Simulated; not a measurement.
# BSiH (singlet): one geometry, many settings at scale of all distances = 0.891

Aim: run BSiH (singlet) at one geometry under a spread of methods and options, and see what each costs and gives.

The runs use an electronic-structure code, Gaussian basis; the settings change from run to run.

21 further runs of the same task are left out: 18 that didn't finish, 3 set aside as unsound or not needed.

## 1. The geometry

The geometry derives from a PBE0/def2-TZVP stationary point (not a proven minimum). All distances are scaled together.

3 atoms, charge 0, spin multiplicity 1.

Atoms are counted from 1 here; the program's logs count them from 0.

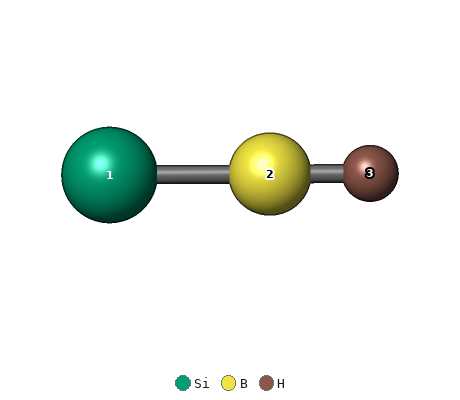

The structure; silicon teal, boron yellow, hydrogen brown; atoms are numbered from 1 in the order of the file.

Coordinates:

```xyz
3

Si    0.00000    0.00000    1.47795
B     0.00000    0.00000   -0.21063
H     0.00000    0.00000   -1.26732
```

## 2. CISDTQ/STO-3G

File in.yaml:

```yaml
crystal:
  periodic: [false, false, false]
  atoms:
    - {symbol: Si, position_ang: [0.000000, 0.000000, 1.477950]}
    - {symbol: B, position_ang: [0.000000, 0.000000, -0.210627]}
    - {symbol: H, position_ang: [0.000000, 0.000000, -1.267323]}
basis:
  gaussian: {orbitals: STO-3G}
correlation: {active_space: {ras: {orbitals: [4, 0, 5], electrons: 8, max_holes: 4, max_particles: 4}, fixed_orbitals: true}}
```

The run is started by

```sh
$ dft run in.yaml --threads 1 --pin off --events-out ev --progress --plain --max-ram 2393MiB
```

Standard output:

```text
Functional definition: HF
  name "HF"
  cite "Fock, Z. Phys. 61, 126 (1930) doi:10.1007/BF01340294"
  parent pbe
  exchange = exact_x
  correlation = 0
168 factors; integrals over basis functions are off by at most 3.9e-5 eV
mean field evaluation 1: about -8443.7819 eV, gradient 8.9e0 eV
mean field evaluation 2: about -8443.7835 eV, gradient 8.8e0 eV
mean field evaluation 4: about -8444.1880 eV, gradient 8.4e-1 eV
mean field evaluation 8: about -8444.1951 eV, gradient 3.3e-3 eV
mean field evaluation 16: about -8438.9999 eV, gradient 7.4e-3 eV
mean field evaluation 32: about -8430.1963 eV, gradient 4.6e1 eV
mean field -8444.19507934 eV, -310.3184454847 hartree, gradient 3.3e-6 eV, S^2 0.000000; 5 other end points of the search recorded, 0 dependent functions left out
reference -8444.19507934 eV, -310.3184454847 hartree; 10, 10 occupied and 5, 5 virtual orbitals, 168 factors
state -8446.97722292 eV, -310.4206873754 hartree
Total energy: -8446.97722292 eV, -310.4206873754 hartree
```

Wall time 1.8 s (1 thread of Intel Xeon at 2.50GHz, shared host).

From the report: 2,085 determinants.

## 3. MP2 on UHF/6-31G

File in.yaml:

```yaml
crystal:
  periodic: [false, false, false]
  atoms:
    - {symbol: Si, position_ang: [0.000000, 0.000000, 1.477950]}
    - {symbol: B, position_ang: [0.000000, 0.000000, -0.210627]}
    - {symbol: H, position_ang: [0.000000, 0.000000, -1.267323]}
basis:
  gaussian: {orbitals: 6-31G}
magnetization: {spin_polarized: true, initial_magnetization: 0}
correlation: {method: mp2, electrons: all}
```

The command is unchanged.

Standard output (excerpt; [...] marks lines left out):

```text
Functional definition: HF
  name "HF"
  cite "Fock, Z. Phys. 61, 126 (1930) doi:10.1007/BF01340294"
  parent pbe
[...]
298 factors; integrals over basis functions are off by at most 1.8e-4 eV
[...]
mean field -8544.13468524 eV, -313.9911582602 hartree, gradient 1.5e-6 eV, S^2 1.000002; 18 other end points of the search recorded, 0 dependent functions left out
reference -8544.13468524 eV, -313.9911582602 hartree; 10, 10 occupied and 14, 14 virtual orbitals, 298 factors
second order -2.08460553 eV of doubles, -0.00000000 eV of singles
Total energy: -8546.21929077 eV, -314.0677661003 hartree
```

Wall time 5.5 s (1 thread of Intel Xeon at 2.50GHz, shared host).

From the report: ⟨S²⟩ of the determinant 1.000 (pure singlet: 0.00). The determinant is far from a pure spin state, so its energy mixes those of several spin states (harmless only where they are near-degenerate, as at dissociation).

## 4. HF/6-31G*

in.yaml: that of step 3 with these lines changed.

```diff
@@ -7,4 +7,5 @@
 basis:
-  gaussian: {orbitals: 6-31G}
-magnetization: {spin_polarized: true, initial_magnetization: 0}
-correlation: {method: mp2, electrons: all}
+  gaussian: {orbitals: "6-31G*"}
+magnetization: {spin_polarized: false}
+hamiltonian: {xc: hf}
+output: {orbitals: {seedname: orbitals}}
```

Launched as before.

Standard output:

```text
Functional definition: HF
  name "HF"
  cite "Fock, Z. Phys. 61, 126 (1930) doi:10.1007/BF01340294"
  parent pbe
  exchange = exact_x
  correlation = 0
338 factors; integrals over basis functions are off by at most 1.0e-3 eV
mean field evaluation 1: about -8543.6766 eV, gradient 9.8e0 eV
mean field evaluation 2: about -8543.6823 eV, gradient 9.8e0 eV
mean field evaluation 4: about -8544.1576 eV, gradient 3.2e-1 eV
mean field evaluation 8: about -8544.1586 eV, gradient 2.1e-4 eV
mean field evaluation 16: about -8544.1171 eV, gradient 2.7e0 eV
mean field -8544.15862995 eV, -313.9920382120 hartree, gradient 1.3e-5 eV, S^2 0.000000; 0 other end points of the search recorded, 0 dependent functions left out
reference -8544.15862995 eV, -313.9920382120 hartree; 10, 10 occupied and 26, 26 virtual orbitals, 338 factors
Total energy: -8544.15862995 eV, -313.9920382120 hartree
```

Wall time 1 s (1 thread of Intel Xeon at 2.50GHz, shared host).

## 5. BCCD/STO-3G

in.yaml: that of step 4 with these lines changed.

```diff
@@ -7,5 +7,6 @@
 basis:
-  gaussian: {orbitals: "6-31G*"}
+  gaussian: {orbitals: STO-3G}
 magnetization: {spin_polarized: false}
-hamiltonian: {xc: hf}
-output: {orbitals: {seedname: orbitals}}
+hamiltonian: {xc: {name: PBE0}}
+correlation: {method: bccd, electrons: all}
+output: {forces: true}
```

The command is unchanged.

Standard output (excerpt; [...] marks lines left out):

```text
Functional definition: PBE0
  name "PBE0"
  cite "Adamo & Barone, J. Chem. Phys. 110, 6158 (1999) doi:10.1063/1.478522"
  cite "Perdew, Burke & Ernzerhof, Phys. Rev. Lett. 77, 3865 (1996) doi:10.1103/PhysRevLett.77.3865"
  parent pbe
[...]
168 factors; integrals over basis functions are off by at most 3.9e-5 eV
[...]
mean field -8459.07394970 eV, -310.8652338852 hartree, gradient 2.2e-6 eV, S^2 0.000000; 0 other end points of the search recorded, 0 dependent functions left out; unrestricted orbitals would lower it
[...]
unrestricted determinant -8445.11565960 eV, -310.3522761854 hartree, S^2 1.0000
reference -8444.10798991 eV, -310.3152450070 hartree; 10, 10 occupied and 5, 5 virtual orbitals, 168 factors
second order -2.04960238 eV of doubles, -0.07592354 eV of singles
cycle   1  -2.53670087 eV  change   -4.1e-1 eV  update   6.8e-2
[...]
cycle  15  -2.83215189 eV  change   -3.1e-6 eV  update   7.9e-7
WARN: the results are in doubt because among natural orbitals full CI differs from the method by -0.115 eV
[...]
Total energy: -8446.94014180 eV, -310.4193246695 hartree
Atom 0 at     0.000000     0.000000     1.477950 Å, force    -0.000000    -0.000000     5.471741 eV/Å
Atom 1 at     0.000000     0.000000    -0.210627 Å, force    -0.000000     0.000000    -0.591222 eV/Å
Atom 2 at     0.000000     0.000000    -1.267323 Å, force    -0.000000     0.000000    -4.880520 eV/Å
Dipole moment:    -0.000000     0.000000     0.057314 e Å
In doubt: among natural orbitals full CI differs from the method by -0.115 eV
```

Wall time 3.2 s (1 thread of Intel Xeon at 2.50GHz, shared host).

From the report: correlation -2.8322 eV; largest double amplitude 0.22. Mind the lines of doubt at the end of the log.

## 6. CCSDT(Q)/B on RHF/def2-SVP

in.yaml: that of step 5 with these lines changed.

```diff
@@ -7,6 +7,4 @@
 basis:
-  gaussian: {orbitals: STO-3G}
+  gaussian: {orbitals: def2-SVP, fitting: {mean_field: def2-universal-jkfit}}
 magnetization: {spin_polarized: false}
-hamiltonian: {xc: {name: PBE0}}
-correlation: {method: bccd, electrons: all}
-output: {forces: true}
+correlation: {method: ccsdt_q_b, electrons: outside_noble_gas}
```

Launched as before.

Standard output (excerpt; [...] marks lines left out):

```text
Functional definition: HF
  name "HF"
  cite "Fock, Z. Phys. 61, 126 (1930) doi:10.1007/BF01340294"
  parent pbe
[...]
221 factors; integrals over basis functions are off by at most 1.7e-1 eV
[...]
mean field -8541.48958700 eV, -313.8939526926 hartree, gradient 1.3e-6 eV, S^2 0.000000; 2 other end points of the search recorded, 0 dependent functions left out; unrestricted orbitals would lower it
[...]
6 core orbitals not correlated: weight in the atoms' cores, before any rotation towards them, 1.000 or more for the frozen orbitals, at most 0.000 for the correlated occupied ones
reference -8541.48958700 eV, -313.8939526926 hartree; 4, 4 occupied and 27, 27 virtual orbitals, 221 factors
second order -3.73306679 eV of doubles, -0.00000000 eV of singles
cycle   1  -4.38356350 eV  change   -6.5e-1 eV  update   8.3e-2
[...]
cycle  27  -5.00652074 eV  change    3.2e-8 eV  update   2.6e-7
perturbative correction -0.06214662 eV, -0.0022838461 hartree
WARN: these amplitudes may be one of several solutions (largest doubles amplitude 0.71, level shift 0.00 eV)
Total energy: -8546.55825436 eV, -314.0802227825 hartree
```

It took 7.5 s on 1 thread of Intel Xeon at 2.50GHz, shared host.

From the report: correlation -5.0687 eV; T1 0.014; largest double amplitude 0.71. The report flags that the cluster equations may have other roots.

## 7. BCCD(T) on UHF/cc-pVDZ

File in.yaml:

```yaml
crystal:
  periodic: [false, false, false]
  atoms:
    - {symbol: Si, position_ang: [0.000000, 0.000000, 1.477950]}
    - {symbol: B, position_ang: [0.000000, 0.000000, -0.210627]}
    - {symbol: H, position_ang: [0.000000, 0.000000, -1.267323]}
basis:
  gaussian: {orbitals: cc-pVDZ, fitting: {mean_field: def2-universal-jkfit}, point_charges: [{charge: -1.00, position_ang: [3.249, -0.163, 0.125]}]}
magnetization: {spin_polarized: true, initial_magnetization: 0}
correlation: {method: bccd_t, electrons: valence, diis_vectors: 12}
scf: {omitted_lower_state_checks: [cluster_reference]}
```

Same command.

Standard output (excerpt; [...] marks lines left out):

```text
Functional definition: HF
  name "HF"
  cite "Fock, Z. Phys. 61, 126 (1930) doi:10.1007/BF01340294"
  parent pbe
[...]
221 factors; integrals over basis functions are off by at most 1.8e-1 eV
[...]
mean field -8546.01900989 eV, -314.0604059137 hartree, gradient 1.7e-6 eV, S^2 0.972560; 15 other end points of the search recorded, 0 dependent functions left out
6 core orbitals not correlated: weight in the atoms' cores, before any rotation towards them, 1.000 or more for the frozen orbitals, at most 0.000 for the correlated occupied ones
reference -8546.01900989 eV, -314.0604059137 hartree; 4, 4 occupied and 27, 27 virtual orbitals, 221 factors
second order -3.36116804 eV of doubles, -0.00000000 eV of singles
cycle   1  -3.99836920 eV  change   -6.4e-1 eV  update   6.8e-2
[...]
cycle  15  -4.26598901 eV  change   -1.9e-6 eV  update   9.1e-6
perturbative correction -0.16995088 eV, -0.0062455795 hartree
WARN: the results are in doubt because among natural orbitals full CI differs from the method by +0.406 eV
Total energy: -8550.45494977 eV, -314.2234236976 hartree
In doubt: among natural orbitals full CI differs from the method by +0.406 eV
Checks for a lower state left out: cluster_reference
```

Wall time 7.5 s (1 thread of Intel Xeon at 2.50GHz, shared host).

From the report: ⟨S²⟩ of the determinant 0.973 (pure singlet: 0.00); correlation -4.4359 eV; largest double amplitude 0.13. The determinant is far from a pure spin state, so its energy mixes those of several spin states (harmless only where they are near-degenerate, as at dissociation). The program marks this result as in doubt; its last lines say why.

## 8. CCSDTQ on RHF/6-31G

File in.yaml:

```yaml
crystal:
  periodic: [false, false, false]
  atoms:
    - {symbol: Si, position_ang: [0.000000, 0.000000, 1.477950]}
    - {symbol: B, position_ang: [0.000000, 0.000000, -0.210627]}
    - {symbol: H, position_ang: [0.000000, 0.000000, -1.267323]}
basis:
  gaussian: {orbitals: 6-31G}
magnetization: {spin_polarized: false}
correlation: {method: ccsdtq, electrons: valence, diis_vectors: 12}
scf: {lower_state_search: light}
```

Launched as before.

Standard output (excerpt; [...] marks lines left out):

```text
Functional definition: HF
  name "HF"
  cite "Fock, Z. Phys. 61, 126 (1930) doi:10.1007/BF01340294"
  parent pbe
[...]
485 factors; integrals over basis functions are off by at most 1.2e-7 eV
[...]
mean field -8543.33689406 eV, -313.9618399749 hartree, gradient 9.5e-7 eV, S^2 0.000000; 3 other end points of the search recorded, 0 dependent functions left out; unrestricted orbitals would lower it
[...]
6 core orbitals not correlated: weight in the atoms' cores, before any rotation towards them, 1.000 or more for the frozen orbitals, at most 0.000 for the correlated occupied ones
reference -8543.33689406 eV, -313.9618399749 hartree; 4, 4 occupied and 14, 14 virtual orbitals, 485 factors
second order -2.15662510 eV of doubles, -0.00000000 eV of singles
cycle   1  -2.59414747 eV  change   -4.4e-1 eV  update   7.4e-2
[...]
cycle  31  -3.03914307 eV  change    2.3e-7 eV  update   1.4e-7
WARN: these amplitudes may be one of several solutions (largest doubles amplitude 0.95, level shift 0.00 eV)
Total energy: -8546.37603712 eV, -314.0735264225 hartree
```

Wall time 23 s (1 thread of Intel Xeon at 2.50GHz, shared host).

From the report: correlation -3.0391 eV; T1 0.010; largest double amplitude 0.95. The report flags that the cluster equations may have other roots.

## 9. MRCISD+Q(relaxed)(2,7)/cc-pVDZ

File in.yaml:

```yaml
crystal:
  periodic: [false, false, false]
  atoms:
    - {symbol: Si, position_ang: [0.000000, 0.000000, 1.477950]}
    - {symbol: B, position_ang: [0.000000, 0.000000, -0.210627]}
    - {symbol: H, position_ang: [0.000000, 0.000000, -1.267323]}
basis:
  gaussian: {orbitals: cc-pVDZ}
correlation: {method: fic_mrcisd_q_relaxed, electrons: outside_noble_gas, active_space: {window: {electrons: 2, orbitals: 7}}}
accuracy: high
```

Same command.

Standard output (excerpt; [...] marks lines left out):

```text
Functional definition: HF
  name "HF"
  cite "Fock, Z. Phys. 61, 126 (1930) doi:10.1007/BF01340294"
  parent pbe
[...]
707 factors; integrals over basis functions are off by at most 3.0e-9 eV
[...]
mean field -8544.65371778 eV, -314.0102323541 hartree, gradient 2.1e-8 eV, S^2 0.000000; 2 other end points of the search recorded, 0 dependent functions left out; unrestricted orbitals would lower it
reference -8544.65371778 eV, -314.0102323541 hartree; 10, 10 occupied and 27, 27 virtual orbitals, 707 factors
state -8545.49945362 eV, -314.0413125728 hartree
contracted CI cycle   1: correlation 0.00000000 eV, 0.0000000000 hartree, residual 1.39e1 eV
contracted CI cycle   2: correlation -3.67199222 eV, -0.1349432250 hartree, residual 2.74e0 eV
contracted CI cycle   3: correlation -3.84190227 eV, -0.1411873041 hartree, residual 9.68e-1 eV
[...]
contracted CI cycle  12: correlation -3.87026513 eV, -0.1422296200 hartree, residual 4.69e-4 eV
contracted CI cycle  13: correlation -3.87026513 eV, -0.1422296202 hartree, residual 2.04e-4 eV
contracted CI cycle  14: correlation -3.87026513 eV, -0.1422296202 hartree, residual 1.15e-4 eV
contracted CI cycle  15: correlation -3.87026513 eV, -0.1422296203 hartree, residual 6.22e-5 eV
contracted CI cycle  16: correlation -3.87026513 eV, -0.1422296203 hartree, residual 3.25e-5 eV
contracted CI cycle  17: correlation -3.87026513 eV, -0.1422296203 hartree, residual 1.61e-5 eV
contracted CI cycle  18: correlation -3.87026513 eV, -0.1422296203 hartree, residual 9.70e-6 eV
contracted CI cycle  19: correlation -3.87026513 eV, -0.1422296203 hartree, residual 5.12e-6 eV
contracted CI cycle  20: correlation -3.87026513 eV, -0.1422296203 hartree, residual 2.27e-6 eV
state -8545.49945362 eV, -314.0413125728 hartree; corrected -8549.74121161 eV, -314.1971943039 hartree
Total energy: -8549.74121161 eV, -314.1971943039 hartree
```

Wall time 16 s (1 thread of Intel Xeon at 2.50GHz, shared host).

From the report: 17 determinants; active occupations 1.06, 0.88, 0.03, 0.02, 0.00, 0.00, 0.00.

## 10. CCSD on UHF/6-31G*

File in.yaml:

```yaml
crystal:
  periodic: [false, false, false]
  atoms:
    - {symbol: Si, position_ang: [0.000000, 0.000000, 1.477950]}
    - {symbol: B, position_ang: [0.000000, 0.000000, -0.210627]}
    - {symbol: H, position_ang: [0.000000, 0.000000, -1.267323]}
basis:
  gaussian: {orbitals: "6-31G*"}
magnetization: {spin_polarized: true, initial_magnetization: 0}
correlation: {method: ccsd, electrons: outside_noble_gas}
accuracy: high
output: {forces: true}
```

Launched as before.

Standard output (excerpt; [...] marks lines left out):

```text
Functional definition: HF
  name "HF"
  cite "Fock, Z. Phys. 61, 126 (1930) doi:10.1007/BF01340294"
  parent pbe
[...]
644 factors; integrals over basis functions are off by at most 3.7e-9 eV
[...]
mean field -8545.10581640 eV, -314.0268466721 hartree, gradient 1.4e-8 eV, S^2 1.006699; 16 other end points of the search recorded, 0 dependent functions left out
determinant -8545.10581640 eV, -314.0268466721 hartree, with singles and doubles -8549.14042486 eV, -314.1751157980 hartree
determinant -8544.15863130 eV, -313.9920382614 hartree, with singles and doubles -8548.57517710 eV, -314.1543433261 hartree
determinant -8543.72403118 eV, -313.9760670017 hartree, with singles and doubles -8547.90430550 eV, -314.1296892493 hartree
6 core orbitals not correlated: weight in the atoms' cores, before any rotation towards them, 1.000 or more for the frozen orbitals, at most 0.000 for the correlated occupied ones
reference -8545.10581640 eV, -314.0268466721 hartree; 4, 4 occupied and 26, 26 virtual orbitals, 644 factors
second order -3.20352111 eV of doubles, -0.00000000 eV of singles
cycle   1  -4.03541905 eV  change   -8.1e-4 eV  update   2.8e-3
[...]
cycle  21  -4.04096358 eV  change  -5.5e-10 eV  update  3.6e-10
WARN: the results are in doubt because among natural orbitals full CI differs from the method by +0.566 eV
[...]
Total energy: -8549.14677999 eV, -314.1753493447 hartree
Atom 0 at     0.000000     0.000000     1.477950 Å, force     0.000000     0.000000     6.233459 eV/Å
Atom 1 at     0.000000     0.000000    -0.210627 Å, force    -0.000000    -0.000000    -1.450120 eV/Å
Atom 2 at     0.000000     0.000000    -1.267323 Å, force     0.000000     0.000000    -4.783339 eV/Å
Dipole moment:    -0.000000    -0.000000    -0.220007 e Å
In doubt: among natural orbitals full CI differs from the method by +0.566 eV
```

It took 29 s on 1 thread of Intel Xeon at 2.50GHz, shared host.

From the report: ⟨S²⟩ of the determinant 1.007 (pure singlet: 0.00); correlation -4.0410 eV; T1 0.013; largest double amplitude 0.17. The determinant is far from a pure spin state, so its energy mixes those of several spin states (harmless only where they are near-degenerate, as at dissociation). The program marks this result as in doubt; its last lines say why.

## 11. All runs side by side

Where basis and cores are those of an earlier FCI/6-31G run (-8546.3776 eV), and the state is the same kind, the miss against it is given. † marks a result that the program doubts.

```
                                           level         correlated  functions  energy (eV)  from FCI (meV)   time
                                   CISDTQ/STO-3G  outside noble gas         15   -8446.9772                  1.8 s
                                MP2 on UHF/6-31G                all         24   -8546.2193                  5.5 s
                                       HF/6-31G*                            36   -8544.1586                    1 s
                BCCD/STO-3G (on PBE0 orbitals) †                all         15   -8446.9401                  3.2 s
                    CCSDT(Q)/B on RHF/def2-SVP †  outside noble gas         37   -8546.5583                  7.5 s
BCCD(T) on UHF/cc-pVDZ (beside a point charge) †            valence         37   -8550.4549                  7.5 s
                           CCSDTQ on RHF/6-31G †            valence         24   -8546.3760             1.6   23 s
                  MRCISD+Q(relaxed)(2,7)/cc-pVDZ  outside noble gas         37   -8549.7412                   16 s
                            CCSD on UHF/6-31G* †  outside noble gas         36   -8549.1468                   29 s
```

## 12. What came out

```
quantity                       value
    runs                           9
quickest              HF/6-31G*, 1 s
 slowest  CCSD on UHF/6-31G* †, 29 s
```

In words: Total energies in different bases, with other cores or another treatment of relativity can't be set against each other. CCSD on UHF/6-31G* † took 28 times as long as HF/6-31G*; the jobs differ in more than the method.
